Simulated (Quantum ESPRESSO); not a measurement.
# Wannier-interpolated electron–phonon scattering in Mo (Im-3m)

How strongly do phonons scatter the electrons of Mo (Im-3m), and how dense must the meshes be?

Calculated with Quantum ESPRESSO 7.5; DFT PBEsol, scalar-relativistic, plane waves, PseudoDojo 0.4.1 norm-conserving pseudopotentials.

**Measured values to reproduce.**

For Mo (from earlier experiments), “Localization of electronic states resulting from electronic topological transitions in the Mo1-xRex alloys: A photoemission study” (2020, arxiv:2005.12835) quotes earlier work: superconducting transition temperature (superconducting transition temperature, x = 0) 0.9 K.

## Step 1: Set-up

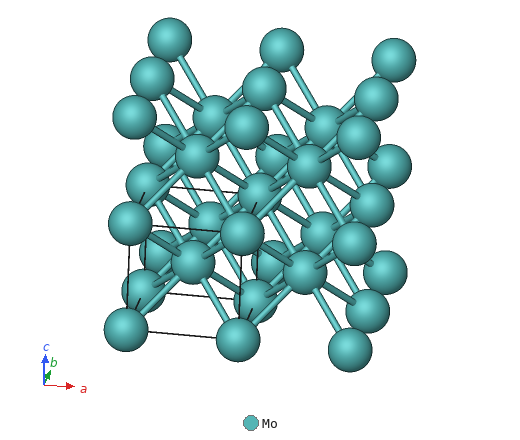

The starting structure, seen slightly off an axis (molybdenum teal). 2×2×2 cells are drawn. This picture shows the conventional cell, with its axes. Some periodic images of atoms are drawn too.

## Step 2: Relaxation

The cell is relaxed under the functional used for all that follows.

Input file relax.in:

```
 &control
    calculation='vc-relax',
    prefix='x',
    outdir='./tmp',
    pseudo_dir='./pseudo',
    tprnfor=.true.,
    tstress=.true.,
    etot_conv_thr=1.0d-05,
    forc_conv_thr=4.0d-04,
 /
 &system
    ibrav=0,
    nat=1,
    ntyp=1,
    ecutwfc=80.0,
    occupations='smearing',
    smearing='mv',
    degauss=0.02,
 /
 &electrons
    conv_thr=1.0d-11,
 /
 &ions
 /
 &cell
    press_conv_thr=0.4,
 /
ATOMIC_SPECIES
 Mo     95.9500  Mo.upf
CELL_PARAMETERS angstrom
    -1.573415000    1.573415000    1.573415000
     1.573415000   -1.573415000    1.573415000
     1.573415000    1.573415000   -1.573415000
ATOMIC_POSITIONS crystal
 Mo     0.000000000   0.000000000   0.000000000
K_POINTS automatic
 12 12 12 0 0 0
```

On the command line:

```
> OMP_NUM_THREADS=1 mpirun -n 8 pw.x -nk 8 -in relax.in > relax.out
```

The program printed:

```text
Program PWSCF v.7.5

     This program is part of the open-source Quantum ESPRESSO suite
     for quantum simulation of materials; please cite
         "P. Giannozzi et al., J. Phys.:Condens. Matter 21 395502 (2009);
         "P. Giannozzi et al., J. Phys.:Condens. Matter 29 465901 (2017);
         "P. Giannozzi et al., J. Chem. Phys. 152 154105 (2020);
     in publications or presentations arising from this work. More details at

     Message from routine setup:
     using ibrav=0 with symmetry is DISCOURAGED, use correct ibrav instead

     G-vector sticks info
     --------------------
     sticks:   dense  smooth     PW     G-vecs:    dense   smooth      PW
     Sum         631     631    229                10149    10149    2171

     Using Slab Decomposition

     bravais-lattice index     =            0
     lattice parameter (alat)  =       5.1499  a.u.
     unit-cell volume          =     105.1445 (a.u.)^3
     number of atoms/cell      =            1
     number of atomic types    =            1
     number of electrons       =        14.00
     number of Kohn-Sham states=           11
     kinetic-energy cutoff     =      80.0000  Ry
     charge density cutoff     =     320.0000  Ry
     scf convergence threshold =      1.0E-11
     mixing beta               =       0.7000
     number of iterations used =            8  plain     mixing
     energy convergence thresh.=      1.0E-05
     force convergence thresh. =      4.0E-04
     press convergence thresh. =      4.0E-01
     Exchange-correlation= PBESOL
                           (   1   4  10   8   0   0   0)
     nstep                     =           50

     celldm(1)=   5.149947  celldm(2)=   0.000000  celldm(3)=   0.000000
     celldm(4)=   0.000000  celldm(5)=   0.000000  celldm(6)=   0.000000

     crystal axes: (cart. coord. in units of alat)
               a(1) = (  -0.577350   0.577350   0.577350 )
               a(2) = (   0.577350  -0.577350   0.577350 )
               a(3) = (   0.577350   0.577350  -0.577350 )
[...]
number of Kohn-Sham states=           11
     number of k points=    72  Marzari-Vanderbilt smearing, width (Ry)=  0.0200
     estimated scf accuracy    <       0.12809556 Ry
     estimated scf accuracy    <       0.01124073 Ry
     estimated scf accuracy    <       0.00020499 Ry
     estimated scf accuracy    <       0.00000382 Ry
     estimated scf accuracy    <       0.00000042 Ry
     estimated scf accuracy    <          4.0E-10 Ry
     estimated scf accuracy    <          1.6E-10 Ry
     estimated scf accuracy    <       0.00000533 Ry
     estimated scf accuracy    <       0.00000072 Ry
     estimated scf accuracy    <          3.4E-10 Ry
     estimated scf accuracy    <          3.2E-10 Ry
     estimated scf accuracy    <          1.4E-12 Ry
     the Fermi energy is    21.5776 ev
!    total energy              =    -140.55283020 Ry
     estimated scf accuracy    <          7.4E-14 Ry
     convergence has been achieved in   9 iterations
          total   stress  (Ry/bohr**3)                   (kbar)     P=       -0.12
   JOB DONE.
```

Wall time 18 s (8 MPI ranks of Arm Neoverse N1, shared host); 2.4 min of CPU time.

Numbers from this step:

| Item | Value |
| --- | --- |
| free energy | -1912.3187 eV |
| pressure | -0.01200 GPa |
| volume per atom | 15.35 Å³/atom |

The volume ends at 15.35 Å³ an atom, -1.5 % from the start.

## Step 3: Ground state

Linear response needs a tightly converged ground state.

Input file scf.in:

```
 &control
    calculation='scf',
    prefix='x',
    outdir='./tmp',
    pseudo_dir='./pseudo',
    tprnfor=.true.,
    tstress=.true.,
 /
 &system
    ibrav=0,
    nat=1,
    ntyp=1,
    ecutwfc=80.0,
    occupations='smearing',
    smearing='mv',
    degauss=0.02,
 /
 &electrons
    conv_thr=1.0d-12,
 /
ATOMIC_SPECIES
 Mo     95.9500  Mo.upf
CELL_PARAMETERS angstrom
    -1.565478400    1.565478400    1.565478400
     1.565478400   -1.565478400    1.565478400
     1.565478400    1.565478400   -1.565478400
ATOMIC_POSITIONS crystal
 Mo     0.000000000   0.000000000   0.000000000
K_POINTS automatic
 12 12 12 0 0 0
```

On the command line:

```
> OMP_NUM_THREADS=1 mpirun -n 8 pw.x -nk 8 -in scf.in > scf.out
```

The program printed:

```text
[banner, memory and clock lines left out]
[...]
number of Kohn-Sham states=           11
     number of k points=    72  Marzari-Vanderbilt smearing, width (Ry)=  0.0200
     estimated scf accuracy    <       0.12408964 Ry
     estimated scf accuracy    <       0.01032945 Ry
     estimated scf accuracy    <       0.00020372 Ry
     estimated scf accuracy    <       0.00000320 Ry
     estimated scf accuracy    <       0.00000046 Ry
     estimated scf accuracy    <          4.5E-10 Ry
     estimated scf accuracy    <          1.1E-10 Ry
     the Fermi energy is    21.5776 ev
!    total energy              =    -140.55283020 Ry
     estimated scf accuracy    <          3.4E-13 Ry
     convergence has been achieved in   8 iterations
          total   stress  (Ry/bohr**3)                   (kbar)     P=       -0.12
```

Wall time 4.9 s (8 MPI ranks); 38 s of CPU time.

This step gave:

- Fermi energy: 21.58 eV

The Fermi level lies at 21.58 eV and the pressure is -0.012 GPa.

[end of part 1 of 5]

[The logs of pw.x and epw.x are selected lines.]

[Logs are printed without paths, hosts, clocks, repeated set-up lines and the standing remarks that a program may print on its own settings, such as how far it seeks lower states.]

[Hosts, paths, dates, database ids (printed as entryN), source tags and the programs' standing remarks are cut or masked in the printed files.]
